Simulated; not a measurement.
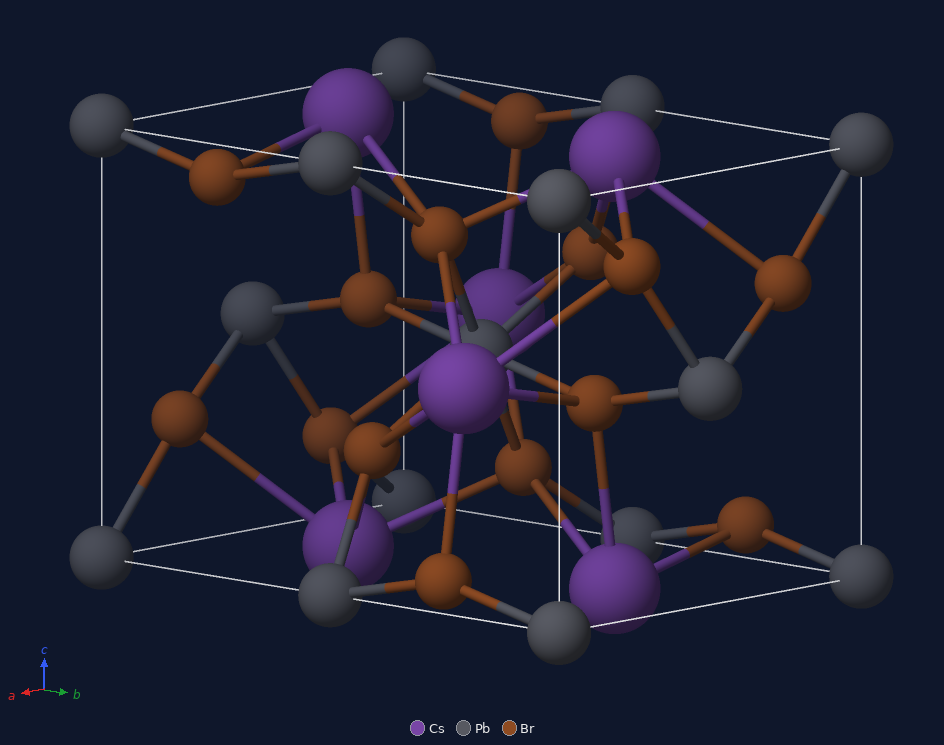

A ball-and-stick picture of a crystal structure, seen from a general direction. Lines trace the edges of the conventional unit cell.

Cell parameters: a = 8.24 Å, b = 11.74 Å, c = 8.20 Å, α = 90.00°, β = 90.00°, γ = 90.00°.

The composition is CsPbBr₃.

Q: Space group?

A: Pnma (No. 62), with Cs on 4c, Pb on 4a, Br on 8d and Br on 4c.

Q: Describe the environment of the Pb atoms.

A: Each Pb has six Br in an octahedral arrangement at about 3.0 Å.

Q: Describe the connectivity.

A: The bonds build a three-dimensional framework.

It goes back to a measured structure from the Crystallography Open Database. Earlier steps of the study may have refined or changed the cell and positions. It was run through an electronic-structure code as a DFT input.

The run behind this (20 atoms in its input) took 34 min on 2 threads of Arm Neoverse N1, with a peak memory of 4.4 GiB. The host was shared, and the program was a development build.
